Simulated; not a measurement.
# Single-point calculation of CH₂B

The run: single-point calculation of CH₂B, multiplicity 2. Method and program: UKS wB97M-V/def2-TZVPP.

The geometry is a minimum found at another level. The geometry comes from this level: PBE0-D4/def2-TZVP.

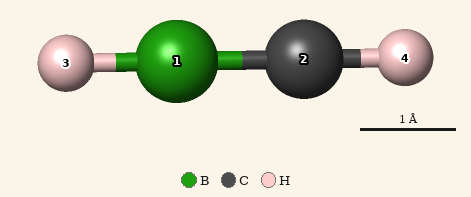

Figure 1. The structure as given in the input (ball-and-stick view, seen on its broad side; atoms are numbered from 1 in the order of the input).

## Input file
```yaml
crystal:
  periodic: [false, false, false]
  atoms:
    - {symbol: B, position_ang: [0.062671, -0.573775, 0.297420]}
    - {symbol: C, position_ang: [-0.067767, 0.619248, -0.320872]}
    - {symbol: H, position_ang: [0.175903, -1.609818, 0.834461]}
    - {symbol: H, position_ang: [-0.170817, 1.564345, -0.811009]}
basis:
  gaussian: {orbitals: def2-TZVPP}
magnetization: {spin_polarized: true, initial_magnetization: 1}
hamiltonian: {xc: {name: wB97M-V}}
```

Launch command:
```bash
dft run in.yaml --threads 2 --pin off --events-out ev --progress --plain --max-ram 4352MiB
```

## Output
```
Functional definition: wB97M-V
  name "wB97M-V"
  cite "Mardirossian & Head-Gordon, J. Chem. Phys. 144, 214110 (2016) doi:10.1063/1.4952647"
  cite "Becke, J. Chem. Phys. 107, 8554 (1997) doi:10.1063/1.475007"
  cite "Vydrov & Van Voorhis, J. Chem. Phys. 133, 244103 (2010) doi:10.1063/1.3521275"
  # Of w^i u^j: cxij and so on, Table III.
  parameter omega = 0.3/bohr
  parameter cx = 0.15
  parameter cx01 = 1.007
  parameter cx10 = 0.259
  parameter css00 = 0.443
  parameter css04 = -1.437
  parameter css10 = -4.535
  parameter css20 = -3.390
  parameter css43 = 4.278
  parameter cos00 = 1.000
  parameter cos10 = 1.358
  parameter cos20 = 2.924
  parameter cos21 = -8.812
  parameter cos60 = -1.390
  parameter cos61 = 9.142
  parameter b = 6.0
  parameter c = 0.01
  gx(w, u) = 1 - cx + cx01*u + cx10*w
  gss(w, u) = css00 + css04*u^4 + css10*w + css20*w^2 + css43*w^4*u^3
  gos(w, u) = cos00 + cos10*w + (cos20 + cos21*u)*w^2 + (cos60 + cos61*u)*w^6
  exchange = spin_sum(e_x_unif_sr(omega)*gx(b97_w, b97_u_x)) + cx*exact_x_sr(omega) + exact_x_lr(omega)
  correlation = spin_sum(e_c_pw_mod_same_spin*gss(b97_w, b97_u_same))
      + integral(e_c_pw_mod_opposite_spin*gos(b97_w_opposite, b97_u_opposite)) + vv10(b, c)
467 factors; their error is unknown
127 factors; integrals over basis functions are off by at most 1.9e-5 eV
mean field evaluation 1: about -1739.5395 eV, gradient 2.1e1 eV
mean field evaluation 2: about -1740.3379 eV, gradient 1.7e1 eV
mean field evaluation 4: about -1741.7102 eV, gradient 6.0e-1 eV
mean field evaluation 8: about -1741.7108 eV, gradient 1.8e-2 eV
mean field evaluation 16: about -1741.7108 eV, gradient 3.7e-5 eV
mean field evaluation 32: about -1741.7108 eV, gradient 1.8e-4 eV
mean field evaluation 64: about -1741.7108 eV, gradient 8.2e-2 eV
mean field evaluation 96: about -1741.7108 eV, gradient 3.4e-5 eV
mean field -1741.71084843 eV, -64.0066931056 hartree, gradient 8.7e-6 eV, S^2 0.752813; 2 other end points of the search recorded, 0 dependent functions left out
reference -1741.71088726 eV, -64.0066945328 hartree; 7, 6 occupied and 83, 84 virtual orbitals, 467 factors
Total energy: -1741.71088726 eV, -64.0066945328 hartree
```

## Key numbers

| quantity | value |
| --- | --- |
| outcome | converged |
| total energy | −1741.7109 eV |
| ⟨S²⟩ | 0.753 |
| SCF solution under orbital rotations | stable |
| hardware | 2 threads of Arm Neoverse V1, 23 GiB of memory available, shared host |
| wall time | 92 s (CPU time 3 min) |
| peak memory | 0.21 GiB |
